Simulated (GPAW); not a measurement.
# Energy-loss spectra of Si2Ni at finite momentum

Aim: the loss function of Si2Ni against energy and momentum transfer, as electron energy-loss or inelastic X-ray scattering sees it.

Method: DFT, PBE, plane-wave PAW (GPAW data sets), scalar-relativistic, RPA, finite momentum transfer, in GPAW 26.7.0.

### 1. Set-up

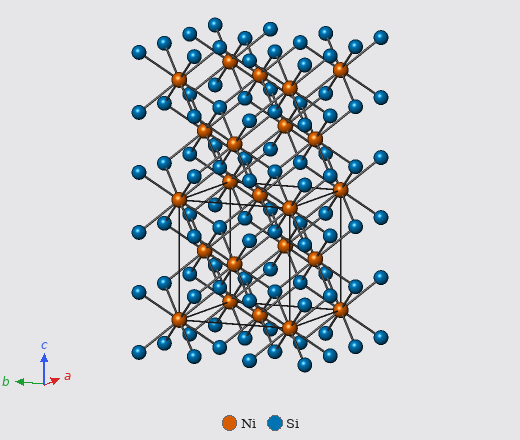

Start, viewed from a free direction; nickel orange, silicon blue. 1×1×2 cells are drawn. This picture shows the conventional cell, with its axes. Some periodic images of atoms are drawn too.

### 2. Ground state

The self-consistent density comes first; it also tells whether there is a gap, which decides the occupations and the need for a Drude term.

This step: DFT, PBE, plane-wave PAW (GPAW data sets), scalar-relativistic, ground state (GPAW 26.7.0).

Contents of gs.py:

```python
from ase import Atoms
from ase.dft.bandgap import bandgap
from gpaw import GPAW, PW, FermiDirac

atoms = Atoms(['Ni', 'Si', 'Si'],
              cell=[[0.000000000000, 2.703000000000, 2.703000000000],
                    [2.703000000000, 0.000000000000, 2.703000000000],
                    [2.703000000000, 2.703000000000, 0.000000000000]],
              scaled_positions=[[0.000000000000, 0.000000000000, 0.000000000000],
                                [0.750000000000, 0.750000000000, 0.750000000000],
                                [0.250000000000, 0.250000000000, 0.250000000000]],
              pbc=[True, True, True])
atoms.calc = GPAW(mode=PW(500), xc='PBE', kpts={'size': (7, 7, 7), 'gamma': True},
                  occupations=FermiDirac(0.05), maxiter=150, txt='gs.txt')
print('energy (eV)', atoms.get_potential_energy())
print('Fermi level (eV)', atoms.calc.get_fermi_level())
print('valence electrons', atoms.calc.get_number_of_electrons())
print('gap (eV)', bandgap(atoms.calc, output=None)[0])
print('direct gap (eV)', bandgap(atoms.calc, direct=True, output=None)[0])
atoms.calc.write('gs.gpw')
```

Command:

```sh
OMP_NUM_THREADS=1 python gs.py
```

Numbers of over 12 decimals in the logs are rounded to 6 here.

The program printed:

```text
__  _  _
 | _ |_)|_||  |
 |__||  | ||/\| - 26.7.0

Versions:
  Python: 3.12.14
  ASE:    3.29.0
  Numpy:  2.5.5
  Scipy:  1.18.1
  Libxc:  7.0.0

Input parameters:
  mode=PW(ecut=500.0),
  kpts=MonkhorstPack(size=(7, 7, 7), gamma=True),
  maxiter=150,
  occupations=Occupations(name='fermi-dirac', width=0.05, fixmagmom=False),
  xc=XC(name='PBE')

Diagonalizing LCAO Hamiltonian
Converting LCAO to pw mode

[...]
| band index |      eig [eV] | occ [0-2] |
|          0 |       -55.363 |     2.000 |
|        ... |               |           |
|          2 |       -55.363 |     2.000 |
|          3 |        -4.193 |     2.000 |
[...]
|         17 |        14.404 |     0.000 |
|         18 |        14.404 |     0.000 |

No gap
No difference between direct/indirect transitions

--- standard output ---
energy (eV) -19.130831
Fermi level (eV) 9.702069
valence electrons 24.0
gap (eV) 0.0
direct gap (eV) 0.0
[key lines of the parts left out:]
Converged in 10 steps
Free energy:     -19.134301
dipole moment: (-11.198417, -11.198417, -11.198417)  # |e|*Ang
```

The job ended after 7.6 s (1 thread of Arm Neoverse V2, shared host; peak memory 0.14 GiB).

This run has no spin polarisation, although Ni can carry a moment.

Numbers from this step:

| Item | Value |
| --- | --- |
| energy | -19.13 eV |
| Fermi energy | 9.702 eV |
| electrons | 24 |

There are states at the Fermi level within the smearing, so the occupations stay smeared.

### 3. Bands for the response

At the fixed density, many empty bands are solved on the mesh of the response, since the spectrum sums over them.

This step: DFT, PBE, plane-wave PAW (GPAW data sets), scalar-relativistic, bands at fixed density (GPAW 26.7.0).

Contents of nscf.py:

```python
from ase.dft.bandgap import bandgap
from gpaw import GPAW, FermiDirac

calc = GPAW('gs.gpw').fixed_density(kpts={'size': (14, 14, 14), 'gamma': True}, nbands=49, convergence={'bands': 43},
                                    occupations=FermiDirac(0.05), txt='nscf.txt')
print('gap (eV)', bandgap(calc, output=None)[0])
print('direct gap (eV)', bandgap(calc, direct=True, output=None)[0])
print('top band over the Fermi level (eV)', min(calc.get_eigenvalues(kpt=k)[42] for k in range(len(calc.get_ibz_k_points()))) - calc.get_fermi_level())
calc.write('full.gpw', mode='all')
```

Command:

```sh
OMP_NUM_THREADS=1 python nscf.py
```

The program printed:

```text
Diagonalizing LCAO Hamiltonian
Converting LCAO to pw mode
convergence criteria:
- Maximum integral of absolute [eigenst]ate change: 4e-08 eV^2 / valence electron
maximum number of iterations: 150

SCF iterations
|iter     |      energy | eigst |  dens |
|iter:   1||             | +3.63 |       |
|iter:   2||             | +2.30 |       |
|iter:   3||             | +1.38 |       |
[...]
|iter:  12||             | -6.50 |       |
|iter:  13||             | -7.14 |       |
|iter:  14||             | -7.70c|       |
SCF steps: 14
  __  _  _
 | _ |_)|_||  |
 |__||  | ||/\| - 26.7.0

Versions:
  Python: 3.12.14
  ASE:    3.29.0
  Numpy:  2.5.5
  Scipy:  1.18.1
  Libxc:  7.0.0

Input parameters:
  mode=PW(ecut=500.0),
  convergence={'bands': 43},
  gpts=array([20, 20, 20]),
  kpts=MonkhorstPack(size=(14, 14, 14), gamma=True),
  maxiter=150,
  nbands=49,
  occupations=Occupations(name='fermi-dirac', width=0.05, fixmagmom=False),
  parallel={},
  xc=XC(name='PBE')

--- standard output ---
gap (eV) 0.0
direct gap (eV) 0.0
top band over the Fermi level (eV) 36.530724
```

Elapsed: 93 s, on 1 thread; peak memory 0.25 GiB.

### 4. Loss at finite momentum

The inverse dielectric function at finite momentum is what electrons and inelastic X-rays measure.

This step: DFT, PBE, plane-wave PAW (GPAW data sets), scalar-relativistic, RPA, finite momentum transfer (GPAW 26.7.0).

Contents of eels.py:

```python
import numpy as np
from gpaw.response.df import DielectricFunction

df = DielectricFunction('full.gpw', frequencies={'type': 'nonlinear', 'domega0': 0.03, 'omega2': 8},
                        ecut=50,
                        eta=0.15,
                        nbands=43,
                        txt='df.txt')
for i, q_c in enumerate([[0.0714285714, 0.0000000000, 0.0000000000], [0.1428571429, 0.0000000000, 0.0000000000], [0.2142857143, 0.0000000000, 0.0000000000], [0.2857142857, 0.0000000000, 0.0000000000], [0.3571428571, 0.0000000000, 0.0000000000], [0.4285714286, 0.0000000000, 0.0000000000]]):
    df.get_eels_spectrum(xc='RPA', q_c=np.array(q_c), filename=f'eels_{i}.csv')
```

Command:

```sh
OMP_NUM_THREADS=1 python eels.py
```

The program printed:

```text
Using integrator: PointIntegrator
NonLinearFrequencyDescriptor(from 0.000 to 105.287 eV, 545 points)
Nonperiodic BCs:  [False False False]
Using integrator: PointIntegrator
NonLinearFrequencyDescriptor(from 0.000 to 105.287 eV, 545 points)
Nonperiodic BCs:  [False False False]
Using integrator: PointIntegrator

Calculating chi0 body with:
    Ground state adapter containing:
    Number of spins: 1
    Number of kpoints: 2744
    Number of irreducible kpoints: 104
    Number of completely occupied states: 9
    Number of partially occupied states: 13

    Linear response parametrization:
    q_c: [0.0714285714, 0.0, 0.0]
    Number of frequency points: 545
    Planewave cutoff: 50.0
    Number of bands: 43
    Number of planewaves: 27
    Broadening (eta): 0.15

Integrating chi0 body.

Symmetries of q_c:
    Direct symmetries (Uq -> q): 6
    Indirect symmetries (TUq -> q): 0
In total 6 allowed symmetries.

560 groups of equivalent kpoints. 79.591837% reduction.

Integral kind: spectral function
```

It took 2.4 min on 1 thread; peak memory 0.26 GiB.

This step gave:

* centre of weight of the strongest loss peak in the window: 20.49 eV

The loss function −Im 1/ε(q,E) has structure finer than the step of the table below, so its rows give means over 5 eV, whole bins alone (the curve runs from 0 to 36 eV). Peaks (eV: height): q = 0.14 Å⁻¹ 20.6: 3.69; q = 0.29 Å⁻¹ 20.3: 3.52; q = 0.43 Å⁻¹ 20.3: 3.25; q = 0.58 Å⁻¹ 20.8: 3.12; q = 0.72 Å⁻¹ 21.8: 2.81.

The momentum lies along (-0.58, 0.58, 0.58); sum at mesh points, not converged in k. The loss function −Im 1/ε(q,E) by energy loss; means over each step:

| energy loss (eV) | q = 0.14 Å⁻¹ | q = 0.29 Å⁻¹ | q = 0.43 Å⁻¹ | q = 0.58 Å⁻¹ | q = 0.72 Å⁻¹ | q = 0.86 Å⁻¹ |
| --- | --- | --- | --- | --- | --- | --- |
| 5 | 0.0755 | 0.0719 | 0.0673 | 0.0665 | 0.0666 | 0.0672 |
| 10 | 0.186 | 0.182 | 0.176 | 0.169 | 0.167 | 0.167 |
| 15 | 0.730 | 0.695 | 0.643 | 0.582 | 0.527 | 0.479 |
| 20 | 2.84 | 2.77 | 2.63 | 2.42 | 2.14 | 1.81 |
| 25 | 1.23 | 1.26 | 1.33 | 1.42 | 1.52 | 1.62 |
| 30 | 0.344 | 0.368 | 0.398 | 0.442 | 0.504 | 0.576 |

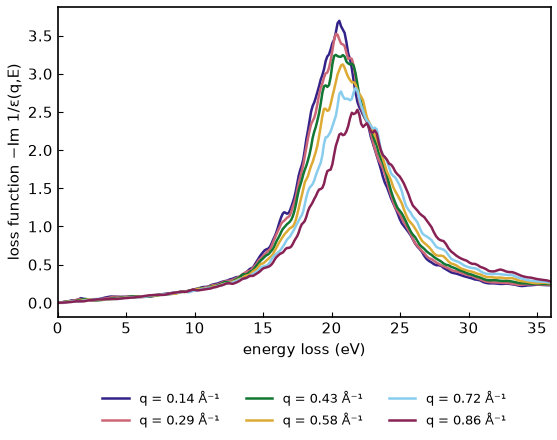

Loss function −Im 1/ε(q,E), plotted against energy loss.

### 5. Outcome

| Item | Value |
| --- | --- |
| centre of weight of the strongest loss peak in the window (loss at finite momentum, q = 0.14 per Å) | 20.5 eV |

At q = 0.14 Å⁻¹ the loss function has distinct maxima near 20.5 eV. Loss at finite momentum: the centre of weight of the main loss peak, taken over the points above half height, moves from 20.5 eV at q = 0.14 Å⁻¹ to 22.2 eV at 0.86 Å⁻¹. Heights and fine structure depend on the k-mesh and the broadening typed. The window ends at 36 eV, and stronger loss can lie above it. 

[Machine, clock and banner lines and Python warnings are left out of the logs.]

[Logs are printed without paths, hosts, clocks, repeated set-up lines and the standing remarks that a program may print on its own settings, such as how far it seeks lower states.]

[Hosts, paths, dates, database ids (printed as entryN), source tags and the programs' standing remarks are cut or masked in the printed files.]
